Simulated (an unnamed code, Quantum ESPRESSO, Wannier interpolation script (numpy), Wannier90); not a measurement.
# FeNi3 in the unnamed code and in Quantum ESPRESSO with Wannier90, part 2 of 2

The same cell of FeNi3 goes through two programs. Which numbers are robust?

unnamed code, and Quantum ESPRESSO with Wannier90; PBE, plane waves, spinors with spin–orbit coupling; Wannier interpolation.

So far. Step 4 (Berry-phase sums): On the meshes from coarse to fine the Hall conductivity along the spin axis at 300 K reads 348, -39 and 278 S/cm. The last step changes it by about 114 %, so the sum is not converged. Step 5 (The state with spin–orbit coupling, Quantum ESPRESSO): The run ends ferromagnetic, in the typed pattern.

## Step 8: Subspace and localisation

Level of this step: PBE plane-wave DFT on spinors with spin-orbit coupling, PseudoDojo norm-conserving fully relativistic potentials; Wannier functions (Wannier90).

Wannier90 first disentangles the subspace, then fixes the gauge.

w.win reads:

```
num_wann = 72
num_bands = 146
exclude_bands = 1-32
dis_win_max = 72.49
dis_froz_max = 21.6
dis_num_iter = 200
dis_conv_tol = 1e-7
dis_mix_ratio = 0.8
num_iter = 200
conv_tol = 1e-6
conv_window = 4
num_print_cycles = 50
guiding_centres = true
spinors = true
spn_formatted = true
write_u_matrices = true
begin projections
f=0.000000,0.000000,0.000000:s;p;d
f=0.000000,0.500000,0.500000:s;p;d
f=0.500000,0.000000,0.500000:s;p;d
f=0.500000,0.500000,0.000000:s;p;d
end projections
begin unit_cell_cart
ang
 3.54500000 0.00000000 0.00000000
 0.00000000 3.54500000 0.00000000
 0.00000000 0.00000000 3.54500000
end unit_cell_cart
begin atoms_frac
Fe 0.00000000 0.00000000 0.00000000
Ni 0.00000000 0.50000000 0.50000000
Ni 0.50000000 0.00000000 0.50000000
Ni 0.50000000 0.50000000 0.00000000
end atoms_frac
mp_grid = 4 4 4
begin kpoints
 0.0000000000 0.0000000000 0.0000000000
 0.0000000000 0.0000000000 0.2500000000
 0.0000000000 0.0000000000 0.5000000000
 ... (the rest of the uniform mesh)
end kpoints
```

Launch:

```sh
> OMP_NUM_THREADS=1 mpirun -n 8 wannier90.x w > wannier90.out
```

What it wrote:

```text
[excerpt: banners, tables of k-points and intermediate centres left out]
                                    SYSTEM
                                    ------
                              Lattice Vectors (Ang)
                    a_1     3.545000   0.000000   0.000000
                    a_2     0.000000   3.545000   0.000000
                    a_3     0.000000   0.000000   3.545000
                   Unit Cell Volume:      44.55010  (Ang^3)
                        Reciprocal-Space Vectors (Ang^-1)
                    b_1     1.772408   0.000000   0.000000
[...]
 All done: wannier90 exiting
```

Read from the output:

| Item | Value |
| --- | --- |
| gauge-invariant spread | 36.21 Å² |
| diagonal spread | 0.001625 Å² |
| off-diagonal spread | 10.13 Å² |
| total spread | 46.34 Å² |

Interpolated by postw90 (geninterp) along a path through the zone, the model misses the run's bands near the Fermi energy by 11 meV r.m.s. (101 meV at most).

## Step 9: Sums over the zone

The same sums are made on Wannier90's model.

A script takes Wannier90's subspace and gauge as they are, with no iterations of its own, and reads the exact spin matrices. Pairs of states closer than 0.02 eV are damped in the spin and orbital sums (the key broadening serves the optics alone). Meshes are rounded to multiples of the Wannier mesh, and the results are averaged over the point group, which imposes its zeros and equalities. The key l_leaves_out drops the listed p shells from the orbital operator. Vectors are given as (σ_yz, σ_zx, σ_xy). The axis is that of the majority spin, which the programs print as a positive magnetization (up less down electrons); the magnetic moment of electrons points against their spin, so papers that count along it give the other sign.

berry.in reads:

```
seed = w
model = wannier90
reduce_mesh = true
fermi_energy = 18.60232
temperature = 300
threads = 8
electrons = 38
moments = 1.725 1.725 1.725  0.409 0.409 0.409  0.409 0.409 0.409  0.409 0.409 0.409
meshes = 20 20 20  40 40 40  60 60 60
outer_window = 9.24 72.49
frozen_window = 9.24 21.6
l_leaves_out = 2 5 8 11  # p shells of the metals
broadening = 0.1
plane = -0.5 -0.5 -0.0  1 0 0  0 1 0
plane_points = 61
node_window = 0.2
node_mesh = 10
```

Launch:

```sh
> python berry.py berry.in
```

What it wrote:

```text
Wannier interpolation of Berry-phase quantities

 bands 146, functions 72, k-points 64 (4 4 4), neighbours 6
 states in the outer window: 136 to 144; frozen: 44 to 48
 subspace: Omega_I = 36.2069 A^2 [...]; least singular value of the projections 2.76e-01; [...]; share on the trial orbitals 0.9763
 total spread 46.3388 A^2
   n      centre (A)                     spread (A^2)
   1   -0.0366   -0.1142   -0.5649     0.7721
   2   -0.0625    0.5953    0.0454     0.7761
   3   -0.0186   -0.0921    0.5669     0.7675
   4   -0.0061    0.0296    0.5285     0.7566
   5   -0.5517    0.0249    0.0111     0.7581
   6   -0.4510    0.0060    0.0084     0.7247
[...]
sums are averaged over 12 operations of the point group (6 with time reversal)
 Fermi level of the model for 38 electrons at 300 K: 18.6111 eV (+9 meV from the typed one)
 model ready after 30 s

 anomalous Hall conductivity at the Fermi level (S/cm)
   mesh            T = 0: yz          zx          xy    |  T: yz          zx          xy       seconds   points summed
   20   20   20         79.9        79.9        79.9  |        71.5        71.5        71.5      31.7      8000
   40   40   40        118.1       118.1       118.1  |       103.8       103.8       103.8      29.5      7424
   60   60   60        161.4       161.4       161.4  |        58.8        58.8        58.8      83.7     22016
 mesh 20 20 20: spin Hall z:xy x:yz y:zx    1229.3    1229.3    1229.3; orbital    1356.5    1356.5    1356.5; Nernst  -0.727  -0.727  -0.727
 mesh 40 40 40: spin Hall z:xy x:yz y:zx    1160.4    1160.4    1160.4; orbital    1348.4    1348.4    1348.4; Nernst  -0.969  -0.969  -0.969
 mesh 60 60 60: spin Hall z:xy x:yz y:zx    1141.7    1141.7    1141.7; orbital    1345.3    1345.3    1345.3; Nernst   0.051   0.051   0.051
 largest part removed by the averaging on the shifted mesh 20 20 20 (noise of model and mesh): ahc 137, shc 253, ohc 23

 at the Fermi level, T = 300 K: states below 38.000, density of states 3.397 /eV a cell
 anomalous Nernst conductivity yz zx xy (A/(m K)):     0.051     0.051     0.051
 plasma energies xx yy zz (eV):    5.686    5.686    5.686
 spin moment of the model (muB):    2.857    2.857    2.857
 orbital moment about the atoms (muB):   0.1150   0.1150   0.1150
 spin Hall conductivity ((hbar/e) S/cm); rows current, columns field
   x         0.0     -444.8      444.8
           509.6      -12.7     1141.7
          -509.6    -1141.7       12.7
   y        12.7     -509.6    -1141.7
           444.8        0.0     -444.8
          1141.7      509.6      -12.7
   z       -12.7     1141.7      509.6
         -1141.7       12.7     -509.6
          -444.8      444.8        0.0
 orbital (atom-centred) Hall conductivity ((hbar/e) S/cm); rows current, columns field
   x         0.0       -9.8        9.8
            18.6       -5.1     1345.3
           -18.6    -1345.3        5.1
   y         5.1      -18.6    -1345.3
             9.8        0.0       -9.8
          1345.3       18.6       -5.1
   z        -5.1     1345.3       18.6
         -1345.3        5.1      -18.6
            -9.8        9.8        0.0
[...]
curvature map on 61 x 61 points: largest |Omega| x y z (A^2)      826.0      785.4      128.5

 touching points of neighbouring bands within 0.2 eV: 18 found (66 s; the search isn't exhaustive)
    k (fractional)              lower band  E-EF (eV)  Chern number
  -0.4879  -0.4878  -0.4876       41       0.089       +1
   0.1114   0.0112   0.0136       35      -0.033       -1
   0.0106   0.1112   0.0143       35      -0.032       -1
   0.0123   0.0102   0.1113       35      -0.031       -1
   0.0774  -0.0221   0.0753       35      -0.005 line or unresolved
   0.0752   0.0771  -0.0319       35      -0.016 line or unresolved
  -0.0304   0.0763   0.0744       35      -0.008 line or unresolved
  -0.4786  -0.4787   0.4146       38      -0.123 line or unresolved
   0.4997  -0.2779  -0.4402       38      -0.085 line or unresolved
  -0.5000   0.4407  -0.2691       38      -0.067 line or unresolved
  -0.2210  -0.4173   0.4998       38      -0.134 line or unresolved
   0.1805  -0.4999  -0.4003       38      -0.180 line or unresolved
  -0.4386   0.2653  -0.5000       38      -0.073 line or unresolved
   0.4417  -0.4457   0.4433       38       0.063 line or unresolved
  -0.4242  -0.5000  -0.0213       38       0.075 line or unresolved
   0.4578  -0.4592   0.4045       38       0.043       +1
   0.4208   0.4999  -0.2053       38      -0.090 line or unresolved
  -0.4998  -0.2249   0.4203       38      -0.120 line or unresolved

 done after 282 s
```

It took 4.7 min on 8 threads; peak memory 1 GiB.

The model follows the run's bands within 1.5 eV of the Fermi energy to 11 meV r.m.s. and 101 meV at worst, inside the 50 and 400 meV that were set as limits.

On the meshes from coarse to fine the Hall conductivity along the spin axis at 300 K reads 124, 180 and 102 S/cm. The last step changes it by about 77 %, so the sum is not converged.

## Step 10: Side by side

Potentials: norm-conserving in the unnamed code, norm-conserving in Quantum ESPRESSO (the same PseudoDojo files). Cutoffs 1070 and 1129.3 eV, self-consistent meshes 6×6×6 and 6×6×6, smearing 0.05 and 0.05 eV.

```csv
quantity,unnamed code,Quantum ESPRESSO
Hall conductivity along the spin axis (S/cm),278,102
"miss along the path near the Fermi energy, r.m.s. (eV)",0.006252,0.0112
```

The runs together, line yz. Anomalous Hall conductivity, yz against shift of the Fermi energy, zero at the neutral filling:

```csv
shift of the Fermi energy (eV),unnamed code (S/cm),Quantum ESPRESSO (S/cm)
-1.4,-277,-237
-1.2,-484,-481
-1.0,-1789,-1720
-0.8,-363,-785
-0.6,-412,-361
-0.4,-365,-213
-0.2,-232,-184
0.0,160,58.8
0.2,33.6,161
0.4,-662,-550
0.6,-183,-153
0.8,217,423
1.0,59.5,-62
1.2,872,185
1.4,89.8,257
```

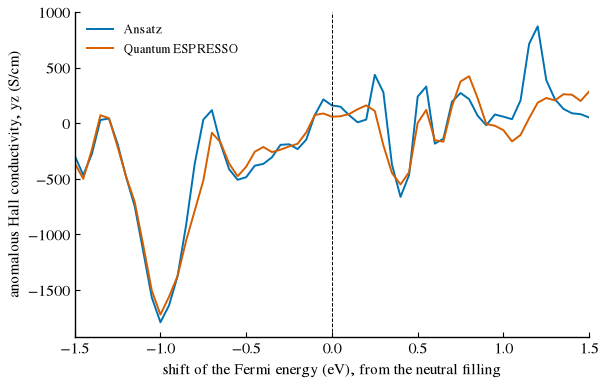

Anomalous Hall conductivity, yz against shift of the Fermi energy.

## Step 11: What came out

```
Hall conductivity along the spin axis, unnamed          : 278 S/cm
Hall conductivity along the spin axis, Quantum ESPRESSO : 102 S/cm
```

The Hall conductivities, 278 and 102, differ by 63 % of the larger, which lies inside the last mesh step of the sums (317), so no difference between the programs is shown. In doubt for the unnamed code: the Hall value (not converged in the mesh; on the coarsest mesh the averaging over the point group removed a part that isn't small against it). A shift of the Fermi energy by ±0.1 eV moves the largest component of the unnamed-code model between 73.1 and 215 S/cm, so doping, disorder or another functional can change it much. In doubt for Quantum ESPRESSO: the Hall value (not converged in the mesh; on the coarsest mesh the averaging over the point group removed a part that isn't small against it). Over the scan the two curves (yz) lie furthest apart at a shift of 1.20 eV (872 against 185), which is 38 % of the larger curve's peak. Both models are summed by one script on like meshes, so this tests the states and the Wannier functions, not the sum. The spin operators differ too: projected for the unnamed code, exact for Quantum ESPRESSO. postw90, at 0 K, on coarse meshes and at the typed Fermi energy, gives a Hall vector of (57, 79, 47) S/cm on 16×16×16; sums at 0 K on such meshes scatter, so these are rough checks. The self-consistent runs give net moments of 4.94 and 4.94 μB a cell. No headline spin Hall value is taken, since the listed components don't have their spin along these moments. Only the intrinsic part is computed; wherever there are carriers, scattering adds side-jump and skew parts of either sign. The typed magnetic state was kept; it was not shown to be the lowest, and a real sample may order otherwise.

[Logs and program files are shortened in this print: banners, set-up blocks, solver, clock and traceback lines can be left out without a mark of their own.]

[Logs are printed without paths, hosts, clocks, repeated set-up lines and the standing remarks that a program may print on its own settings, such as how far it seeks lower states.]

[Hosts, paths, dates, database ids (printed as entryN), source tags and the programs' standing remarks are cut or masked in the printed files.]

[Where a cell is said to come from a database of computed structures, the database is the Materials Project.]

[Lattice constants of own cells that a recipe calls measured were typed without a cited source.]

[This study's Quantum ESPRESSO runs used version 7.5.]
